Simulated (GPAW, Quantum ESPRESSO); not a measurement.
# Core-hole calculation of the C K edge in TaC (Fm-3m), part 4 of 4

Aim: the C K edge of TaC (Fm-3m) by two routes, a Lanczos recursion (XSpectra) and a sum over empty bands (GPAW), to see which features are robust.

Quantum ESPRESSO 7.5 and GPAW 26.7.0; core-hole supercells, plane-wave PAW LDA.

So far. Step 10 (Ground state of the crystal (GPAW)): The mesh shows no gap, so the system is treated as a metal and the core electron is put at the Fermi level (neutral cell). Step 11 (Spectrum without a core hole, C atom 2 (GPAW)): Main maxima below 24 eV (height): 3.6 eV (1.57), 5.9 eV (0.72), 10.0 eV (1.68) and 12.5 eV (2.01). 

The database entry behind the starting cell differs from later determinations by our own check (0.1 to 0.3 % short, probably kX units), so it need not match the best structure at ambient conditions.

### Step 13. Spectrum with XCH, C atom 2 (GPAW)

Level of this step: X-ray absorption from dipole matrix elements to empty bands, plane-wave PAW LDA (GPAW).

The holes are 7.0 Å apart. The excited electron is kept in the cell, where it fills the lowest empty states and screens the hole. After the field has converged, empty bands are computed with the density fixed and the dipole matrix elements are summed.

File xas.py:

```python
import numpy as np
from ase import Atoms
from ase.parallel import parprint, paropen
from gpaw import GPAW, PW, FermiDirac, Mixer, MixerDif, setup_paths
from gpaw.test import gen
setup_paths.insert(0, '.')
gen('C', name='fch1s', xcname='LDA', corehole=(1, 0, 1), write_xml=True)
from gpaw.mpi import world
world.barrier()

atoms = Atoms('Ta13C13',
    cell=[[-2.223, 6.669, 0],
     [6.669, 0, 2.223],
     [0, -2.223, -6.669]],
    scaled_positions=[[0, 0, 0],
     [0.38461538, 0.46153846, 0.15384615],
     [0.15384615, 0.38461538, 0.46153846],
     [0.46153846, 0.15384615, 0.38461538],
     [0.76923077, 0.92307692, 0.30769231],
     [0.23076923, 0.07692308, 0.69230769],
     [0.53846154, 0.84615385, 0.61538462],
     [0.07692308, 0.69230769, 0.23076923],
     [0.84615385, 0.61538462, 0.53846154],
     [0.69230769, 0.23076923, 0.07692308],
     [0.30769231, 0.76923077, 0.92307692],
     [0.61538462, 0.53846154, 0.84615385],
     [0.92307692, 0.30769231, 0.76923077],
     [0.26923077, 0.42307692, 0.80769231],
     [0.65384615, 0.88461538, 0.96153846],
     [0.42307692, 0.80769231, 0.26923077],
     [0.73076923, 0.57692308, 0.19230769],
     [0.03846154, 0.34615385, 0.11538462],
     [0.5, 0.5, 0.5],
     [0.80769231, 0.26923077, 0.42307692],
     [0.34615385, 0.11538462, 0.03846154],
     [0.11538462, 0.03846154, 0.34615385],
     [0.96153846, 0.65384615, 0.88461538],
     [0.57692308, 0.19230769, 0.73076923],
     [0.88461538, 0.96153846, 0.65384615],
     [0.19230769, 0.73076923, 0.57692308]],
    pbc=True)
atoms.calc = calc = GPAW(legacy_gpaw=True, mode=PW(500, force_complex_dtype=True), xc='LDA', setups={13: 'fch1s'},
    kpts={'size': (4, 4, 4), 'gamma': True}, occupations=FermiDirac(0.1),
    charge=-1, mixer=Mixer(0.1, 5, 50), maxiter=150,
    convergence={'density': 0.0001, 'eigenstates': 1e-6}, txt='scf.txt')
energy = atoms.get_potential_energy() + calc.get_reference_energy()
ef = calc.get_fermi_level()
out = dict(energy=energy, fermi=ef, forces=atoms.get_forces().tolist())
parprint(f'all-electron energy {energy:.4f} eV, Fermi level {ef:.4f} eV')
ev = np.array([[calc.get_eigenvalues(k, s) for k in range(len(calc.get_ibz_k_points()))] for s in range(calc.get_number_of_spins())])
out['homo'], out['lumo'], out['counts'] = ev[ev < ef].max(), ev[ev > ef].min(), sorted(set((ev < ef).sum((0, 2)).tolist()))
out['filled'] = (ev[:, 0] < ef).sum(1).tolist()

from ase.units import Ha
from gpaw.xas import dipole_matrix_elements
nb = int(calc.get_number_of_electrons() / 2) + 237
top, nb = nb, nb + 8 + nb // 12
nscf = calc.fixed_density(kpts={'size': (5, 5, 5), 'gamma': True}, nbands=nb,
    convergence={'bands': top, 'eigenstates': 5e-3}, maxiter=60, txt='nscf.txt')
cell = atoms.cell.array
ops = [cell.T @ U.T @ np.linalg.inv(cell.T) for U in nscf.wfs.kd.symmetry.op_scc]
E = np.arange(-6, 34, 0.1)
fwhm = np.interp(E, [4, 25], [0.9, 3.5])
Y, X, zero, highest = 0, 0, 1e9, 1e9
for spin in range(nscf.get_number_of_spins()):
    wfs = nscf.wfs
    mine = wfs.bd.get_slice()  # this rank's bands
    A = dipole_matrix_elements(wfs.setups[13])
    eps = np.zeros((wfs.kd.nibzkpts, nb))
    d = np.zeros((3, A.shape[1], wfs.kd.nibzkpts, nb), complex)
    for kpt in wfs.kpt_u:
        if kpt.s == spin and 13 in kpt.P_ani:
            eps[kpt.k, mine] = kpt.eps_n * Ha
            d[:, :, kpt.k, mine] = (kpt.weight * wfs.nspins / 2) ** 0.5 * np.inner(A, kpt.P_ani[13])
    world.sum(eps)
    world.sum(d)
    T = np.einsum('amkn,bmkn->abkn', d, d.conj()).real
    T = sum(np.einsum('ai,ijkn,bj->abkn', R, T, R) for R in ops) / len(ops)
    empty = eps > ef
    zero, highest = min(zero, eps[empty].min()), min(highest, eps[:, top - 1].min())
    lines = [(eps, T, empty)] if spin == 0 else lines + [(eps, T, empty)]
for eps, T, empty in lines:
    f = np.einsum('aakn->akn', T).reshape(3, -1)
    x = eps.ravel() - zero
    w = np.interp(x, E, fwhm) / 2.35482
    g = np.exp(-0.5 * ((E[:, None] - x) / w) ** 2) / (w * (2 * np.pi) ** 0.5)
    Y = Y + (f * empty.ravel()) @ g.T
    X = X + (f * ~empty.ravel()) @ g.T
out.update(E=E.round(2).tolist(), xas=Y.tolist(), xes=X.tolist(), zero=zero, valid=highest - zero, nk=len(eps), nb=nb)
for i in range(0, len(E), 10):
    parprint(f'{E[i]:7.2f}', *(f'{v:10.3e}' for v in Y[:, i]))
import json
with paropen('out.json', 'w') as f:
    json.dump(out, f)
```

Launch:

```bash
> OMP_NUM_THREADS=1 mpirun -n 4 gpaw python xas.py
```

Numbers of over 12 decimals in the logs are rounded to 6 here.

Output:

```text
Input parameters:
  charge: -1
  convergence: {density: 0.0001,
                eigenstates: 1e-06}
  kpts: {gamma: True,
         size: (4, 4, 4)}
  maxiter: 150
  mixer: {backend: pulay,
          beta: 0.1,
          method: separate,
          nmaxold: 5,
          weight: 50}
  mode: {ecut: 500.0,
         force_complex_dtype: True,
         name: pw}
  occupations: {fixmagmom: False,
                name: fermi-dirac,
                width: 0.1}
  setups: {13: fch1s}

Initialize ...

[... PAW data sets ...]

Reference energy: -5523933.096554  # eV

Spin-paired calculation

[... convergence settings ...]
Symmetries present (total): 1
  [... symmetry matrices ...]

64 k-points: 4 x 4 x 4 Monkhorst-Pack grid + [1/8,1/8,1/8]
36 k-points in the irreducible part of the Brillouin zone
       k-points in crystal coordinates                weights
   0:     0.00000000    0.00000000    0.00000000          1/64
   1:     0.00000000    0.00000000    0.25000000          2/64
   2:     0.00000000    0.00000000    0.50000000          1/64
   3:     0.00000000    0.25000000   -0.25000000          2/64
   4:     0.00000000    0.25000000    0.00000000          2/64
   5:     0.00000000    0.25000000    0.25000000          2/64
   6:     0.00000000    0.25000000    0.50000000          2/64
   7:     0.00000000    0.50000000    0.00000000          1/64
   8:     0.00000000    0.50000000    0.25000000          2/64
   9:     0.00000000    0.50000000    0.50000000          1/64
          ...
  35:     0.50000000    0.50000000    0.50000000          1/64

Wave functions: Plane wave expansion
  Cutoff energy: 500.000 eV
  Number of coefficients (min, max): 7203, 7270
  Pulay-stress correction: 0.000000 eV/Ang^3 (de/decut=0.000000)
  Using FFTW library
  Wavefunction extrapolation:
    Improved wavefunction reuse through dual PAW basis

Occupation numbers: Fermi-Dirac:
  width: 0.1000  # eV

Eigensolver
   Davidson(niter=2)

Densities:
  Coarse grid: 40*40*40 grid
  Fine grid: 80*80*80 grid
  Total Charge: 0.000000

Density mixing:
  Method: separate
  Backend: pulay
  Linear mixing parameter: 0.1
  old densities: 5
  Width of damping distribution: 1.1
  Damping of long wavelength oscillations: 50

[... Hamiltonian set-up ...]
Number of atoms: 26
Number of atomic orbitals: 221
Number of bands in calculation: 138
Number of valence electrons: 222
Bands to converge: occupied

... initialized

Initializing position-dependent things.

Density initialized from atomic densities
Creating initial wave functions:
  138 bands from LCAO basis set

          Ta   C     Ta
        C     Ta    C
       Ta C  C Ta Ta C
        Ta
              C     Ta
       C  Ta TaC  C
        C     Ta    C
       Ta    C    Ta

Atomic positions and initial magnetic moments

Positions:
   0 Ta     0.000000    0.000000    0.000000    ( 0.0000,  0.0000,  0.0000)
   1 Ta     2.223000    2.223000    0.000000    ( 0.0000,  0.0000,  0.0000)
   2 Ta     2.223000   -0.000000   -2.223000    ( 0.0000,  0.0000,  0.0000)
   3 Ta    -0.000000    2.223000   -2.223000    ( 0.0000,  0.0000,  0.0000)
   4 Ta     4.446000    4.446000   -0.000000    ( 0.0000,  0.0000,  0.0000)
   5 Ta     0.000000   -0.000000   -4.446000    ( 0.0000,  0.0000,  0.0000)
   6 Ta     4.446000    2.223000   -2.223000    ( 0.0000,  0.0000,  0.0000)
[...]
23 C     -0.000000    2.223000   -4.446000    ( 0.0000,  0.0000,  0.0000)
  24 C      4.446000    4.446000   -2.223000    ( 0.0000,  0.0000,  0.0000)
  25 C      4.446000   -0.000000   -2.223000    ( 0.0000,  0.0000,  0.0000)

Unit cell:
           periodic     x           y           z      points  spacing
  1. axis:    yes   -2.223000    6.669000    0.000000    40     0.1515
  2. axis:    yes    6.669000    0.000000    2.223000    40     0.1515
  3. axis:    yes    0.000000   -2.223000   -6.669000    40     0.1515

  Lengths:   7.029743   7.029743   7.029743
  Angles:  107.457603 107.457603 107.457603

Effective grid spacing dv^(1/3) = 0.1646

iter:   1  -345.287279
iter:   2  -323.574433   -0.52  -0.92
iter:   3  -307.127757   +0.16  -1.03
iter:   4  -307.076830   -0.79  -1.44
iter:   5  -307.070284c  -1.33  -1.51
iter:   6  -307.539782   -1.50  -1.59
iter:   7  -307.355050   -1.58  -2.04
iter:   8  -307.187299   -2.07  -2.11
iter:   9  -307.194271   -2.29  -2.65
iter:  10  -307.172512c  -3.30  -2.58
iter:  11  -307.178401c  -2.81  -2.88
iter:  12  -307.168467c  -3.47  -2.69
iter:  13  -307.167705c  -4.80  -3.28
iter:  14  -307.167658c  -5.07  -3.38
iter:  15  -307.167839c  -4.59  -3.41
iter:  16  -307.167704c  -5.06  -3.62
iter:  17  -307.167711c  -6.11c -3.75
iter:  18  -307.167728c  -5.84  -4.02c
iter:  19  -307.167707c  -6.63c -4.32c

Converged after 19 iterations.

Dipole moment: (0.008794, -0.179309, -0.120115) |e|*Ang

Energy contributions relative to reference atoms: (reference = -5523933.096554)

Kinetic:       +235.018104
Potential:     -252.203498
External:        +0.000000
XC:            -286.857066
Entropy (-ST):   -0.279993
Local:           -2.985251
SIC:             +0.000000
--------------------------
Free energy:   -307.307703
Extrapolated:  -307.167707

Showing only first 2 kpts
 Kpt  Band  Eigenvalues  Occupancy
  0   109     12.87558    1.99994
  0   110     13.27996    1.99675
  0   111     13.27996    1.99675
  0   112     13.28344    1.99664

  1   109     13.30197    1.99596
  1   110     13.38836    1.99043
  1   111     13.87129    1.24894
[...]
Fermi level: 13.92215

No gap
No difference between direct/indirect transitions

Forces in eV/Ang:
  0 Ta   -0.01272   -0.04458   -0.04890
  1 Ta   -0.05172    0.02309   -0.72412
  2 Ta    0.05172   -0.02309    0.72412
  3 Ta   -0.04458    0.04890    0.01272
  4 Ta    0.00000   -0.00000    0.00000
  5 Ta   -0.72412    0.05172    0.02309
  6 Ta    0.01272    0.04458    0.04890
[...]
23 C     0.07527    0.06187   -0.00362
 24 C     0.05556    0.07045   -0.01734
 25 C     0.06187    0.00362   -0.07526
Scalar-relativistic atomic LDA calculation for C (Carbon, Z=6)
Core hole in 1s state (1s occupation: 1.0)
300 radial gridpoints.
|------------------------------------------------|
|------------------------------------------------|
[... the atom generator's iteration count ...]

Energy contributions:
-------------------------
Kinetic:      +26.191319
XC:            -3.250568
Potential:    -49.301465
-------------------------
Total:        -26.360713

state      eigenvalue         ekin         rmax
-----------------------------------------------
1s^1.0 :   -12.242791    17.075241        0.169
2s^2.0 :    -1.088966     2.357774        1.067
2p^2.0 :    -0.788324     2.200265        0.916
-----------------------------------------------
(units: Bohr and Hartree)

Generating PAW setup
Kinetic energy of the core from tauc = 17.083225
Cutoffs:
rc(s)=1.200
rc(p)=1.200
rc(d)=1.200
rc(vbar)=1.080
rc(comp)=1.200
rc(nct)=1.200

Kinetic energy of the core states: 17.075241
Charge: 1.0
Core electrons: 1.0
Valence electrons: 4.0
Pseudo-core charge: 0.009839
Shape function alpha=6.944
Pseudo-electron charge 3.948111
state    eigenvalue         norm
--------------------------------
2s(2) :    -1.088966     1.079442
*s    :    -0.088966
2p(2) :    -0.788324     0.889693
*p    :     0.211676
*d    :     0.000000
--------------------------------

Diagonalizing with gridspacing h=0.050

state   all-electron     PAW
-------------------------------
2s:      -1.088966    -1.089850
2p:      -0.788324    -0.789871
*d:                   -0.068511
*f:                   -0.014334
-------------------------------
all-electron energy -5524240.2643 eV, Fermi level 13.9221 eV
[...]
31.00  2.384e-04  2.384e-04  2.384e-04
  32.00  1.669e-04  1.669e-04  1.669e-04
  33.00  1.169e-04  1.169e-04  1.169e-04
```

The C K spectrum, C atom 2, excited-electron core hole (neutral cell) (energy from the lowest empty level; intensity scaled to a mean of 1 over the first 20 eV):

| E (eV) | intensity |
| --- | --- |
| -2.0 | 0.00 |
| -0.5 | 0.09 |
| 1.0 | 1.18 |
| 2.5 | 1.67 |
| 4.0 | 0.96 |
| 5.5 | 0.78 |
| 7.0 | 1.40 |
| 8.5 | 1.77 |
| 10.0 | 1.59 |
| 11.5 | 1.52 |
| 13.0 | 0.91 |
| 14.5 | 0.46 |
| 16.0 | 0.43 |
| 17.5 | 0.32 |
| 19.0 | 0.19 |
| 20.5 | 0.29 |
| 22.0 | 0.32 |
| 23.5 | 0.39 |
| 25.0 | 0.55 |
| 26.5 | 0.71 |
| 28.0 | 1.05 |
| 29.5 | 1.26 |
| 31.0 | 0.97 |

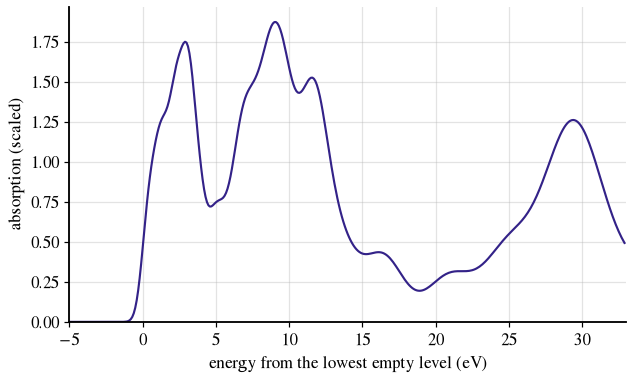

The C K edge, C atom 2, excited-electron core hole (neutral cell): main maxima at 2.9, 9.1 and 11.6 eV.

Main maxima below 24 eV (height): 2.9 eV (1.75), 9.1 eV (1.87) and 11.6 eV (1.52). 

The total-energy difference is 286.14 eV. With the free-atom term of -6.67 eV for this edge, the photon energy is 279.47 eV.

### Step 14. The two programs side by side

The line shapes differ (Lorentzian half width 0.4 eV up to 4 eV, rising linearly to 1.75 eV at 25 eV (not a setting of the program: the run's 0.4 eV curve was folded afterwards with a further Lorentzian above 4 eV), against Gaussian full width 0.9 eV up to 4 eV, rising linearly to 3.5 eV at 25 eV), so both get a further Gaussian of 1.5 eV full width before they are compared; the Lorentzian tails remain.

| E (eV) | XSpectra | GPAW |
| --- | --- | --- |
| -2.00 | 0.09 | 0.00 |
| -1.25 | 0.16 | 0.04 |
| -0.50 | 0.36 | 0.24 |
| 0.25 | 0.70 | 0.66 |
| 1.00 | 1.05 | 1.09 |
| 1.75 | 1.31 | 1.38 |
| 2.50 | 1.47 | 1.56 |
| 3.25 | 1.42 | 1.45 |
| 4.00 | 1.19 | 1.08 |
| 4.75 | 1.01 | 0.83 |
| 5.50 | 1.01 | 0.85 |
| 6.25 | 1.15 | 1.07 |
| 7.00 | 1.34 | 1.34 |
| 7.75 | 1.49 | 1.55 |
| 8.50 | 1.60 | 1.72 |
| 9.25 | 1.62 | 1.75 |
| 10.00 | 1.51 | 1.62 |
| 10.75 | 1.40 | 1.50 |
| 11.50 | 1.31 | 1.44 |
| 12.25 | 1.13 | 1.26 |
| 13.00 | 0.90 | 0.95 |
| 13.75 | 0.71 | 0.67 |
| 14.50 | 0.59 | 0.50 |
| 15.25 | 0.52 | 0.44 |
| 16.00 | 0.48 | 0.42 |
| 16.75 | 0.43 | 0.39 |
| 17.50 | 0.37 | 0.32 |
| 18.25 | 0.33 | 0.25 |
| 19.00 | 0.32 | 0.22 |
| 19.75 | 0.33 | 0.24 |
| 20.50 | 0.35 | 0.28 |
| 21.25 | 0.37 | 0.31 |
| 22.00 | 0.37 | 0.32 |
| 22.75 | 0.40 | 0.34 |
| 23.50 | 0.45 | 0.40 |
| 24.25 | 0.50 | 0.47 |
| 25.00 | 0.56 | 0.55 |
| 25.75 | 0.61 | 0.63 |
| 26.50 | 0.68 | 0.73 |
| 27.25 | 0.76 | 0.87 |
| 28.00 | 0.85 | 1.04 |
| 28.75 | 0.89 | 1.17 |
| 29.50 | 0.87 | 1.21 |
| 30.25 | 0.80 | 1.13 |
| 31.00 | 0.69 | 0.96 |
| 31.75 | 0.59 | 0.76 |

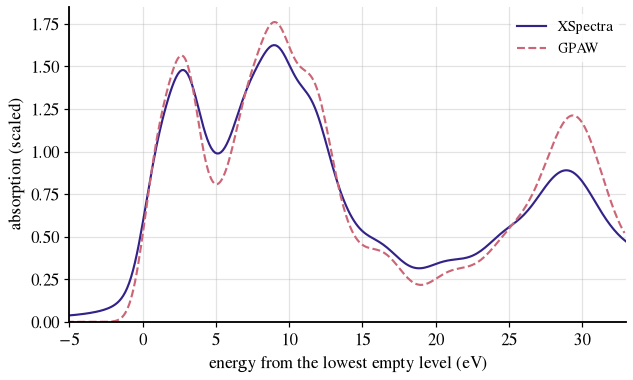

XSpectra and GPAW after a common extra broadening.

```
                                                                          XSpectra        GPAW
                                                k mesh of the spectrum       5×5×5       5×5×5
                                                           cutoff (eV)         585         500
highest intensity below 16 eV after the common broadening, eV (height)  9.0 (1.63)  9.0 (1.76)
                                    zero, corrected photon energy (eV)       279.5       279.5
                                    core time, hole field and spectrum      71 min           -
```

### Step 15. What the core hole does

XSpectra's curves. Both curves are counted from their own zero, so only the shift of weight within the empty states shows.

| E (eV) | no hole | XCH |
| --- | --- | --- |
| -2.0 | 0.05 | 0.07 |
| -1.0 | 0.10 | 0.13 |
| 0.0 | 0.42 | 0.53 |
| 1.0 | 0.69 | 1.08 |
| 2.0 | 0.89 | 1.36 |
| 3.0 | 1.09 | 1.56 |
| 4.0 | 1.23 | 1.06 |
| 5.0 | 0.76 | 0.88 |
| 6.0 | 0.74 | 0.96 |
| 7.0 | 0.80 | 1.39 |
| 8.0 | 1.07 | 1.51 |
| 9.0 | 1.09 | 1.84 |
| 10.0 | 1.94 | 1.57 |
| 11.0 | 1.38 | 1.39 |
| 12.0 | 2.01 | 1.51 |
| 13.0 | 1.99 | 0.88 |
| 14.0 | 1.34 | 0.60 |
| 15.0 | 0.71 | 0.44 |
| 16.0 | 0.65 | 0.52 |
| 17.0 | 0.78 | 0.43 |
| 18.0 | 0.40 | 0.21 |
| 19.0 | 0.19 | 0.17 |
| 20.0 | 0.33 | 0.33 |
| 21.0 | 0.41 | 0.40 |
| 22.0 | 0.31 | 0.27 |
| 23.0 | 0.24 | 0.26 |
| 24.0 | 0.30 | 0.50 |
| 25.0 | 0.67 | 0.75 |
| 26.0 | 0.40 | 0.44 |
| 27.0 | 0.46 | 0.79 |
| 28.0 | 0.80 | 1.17 |
| 29.0 | 1.05 | 1.49 |
| 30.0 | 1.45 | 1.18 |
| 31.0 | 1.40 | 0.67 |
| 32.0 | 0.89 | 0.47 |

With each curve scaled to its own mean, the area from −2 to 6 eV with the hole is 7.1 against 5.5, and the centre of weight from −1 to 20 eV moves by -1.4 eV: the hole pulls the absorber's empty states down.

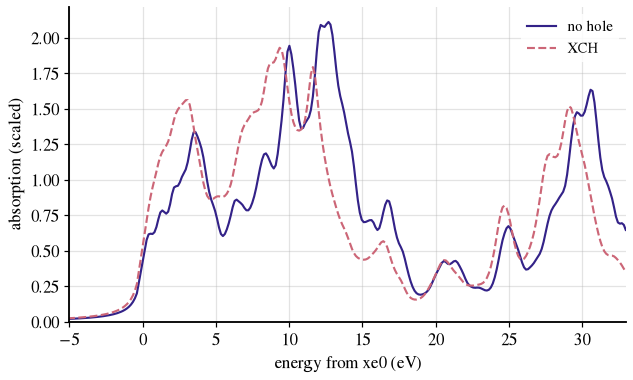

The C K edge with and without the core hole, each from its own zero; the highest intensity below 16 eV lies at 9.4 eV with the hole.

### Step 16. Summary of results

| Quantity | Value |
| --- | --- |
| absorber and edge | C K, atom 2 of the ground-state input (counted from 1) |
| surroundings | 6 Ta at 2.22 Å (octahedral, site symmetry m-3m) |
| highest intensity below 16 eV (XSpectra, narrow line) | 9.4 eV above the zero, height 1.93 |
| photon energy of the zero, with the added terms | 279.5 eV (raw 286.1 eV; LDA puts this hole about 3 eV below PBE, itself good to a few eV) |

The two programs agree closely: 9 % r.m.s. remains over the first 14 eV after a relative shift of 0.0 eV, and their photon-energy zeros differ by 0.0 eV. In XSpectra the C K edge of atom 2, with 6 Ta at 2.22 Å (octahedral, site symmetry m-3m), has its highest intensity of the first 16 eV at 9.4 eV above the zero, near 289 eV in photon energy (LDA puts this hole about 3 eV below PBE, itself good to a few eV), 1.9 times the mean level of the first 20 eV (Lorentzian half width 0.4 eV). In XSpectra: With each curve scaled to its own mean, the area from −2 to 6 eV with the hole is 7.1 against 5.5, and the centre of weight from −1 to 20 eV moves by -1.4 eV: the hole pulls the absorber's empty states down. In GPAW: With each curve scaled to its own mean, the area from −2 to 6 eV with the hole is 6.9 against 5.5, and the centre of weight from −1 to 20 eV moves by -1.4 eV: the hole pulls the absorber's empty states down. 3 further runs of this session are left out of this account as redundant. The structure is a published determination, not relaxed.

[Banner, clock and machine lines of the logs are left out without a mark of their own.]

[Logs are printed without paths, hosts, clocks, repeated set-up lines and the standing remarks that a program may print on its own settings, such as how far it seeks lower states.]

[Hosts, paths, dates, database ids (printed as entryN), source tags and the programs' standing remarks are cut or masked in the printed files.]

[Lists of maxima count a maximum above −3 eV only where it reaches 4 % of the highest in the window and stands out from its surroundings by 2 % of it (1.5 % where it reaches 55 %); shoulders and weaker maxima are passed over, and of the rest the first, up to two pre-edge ones and the few strongest are named.]
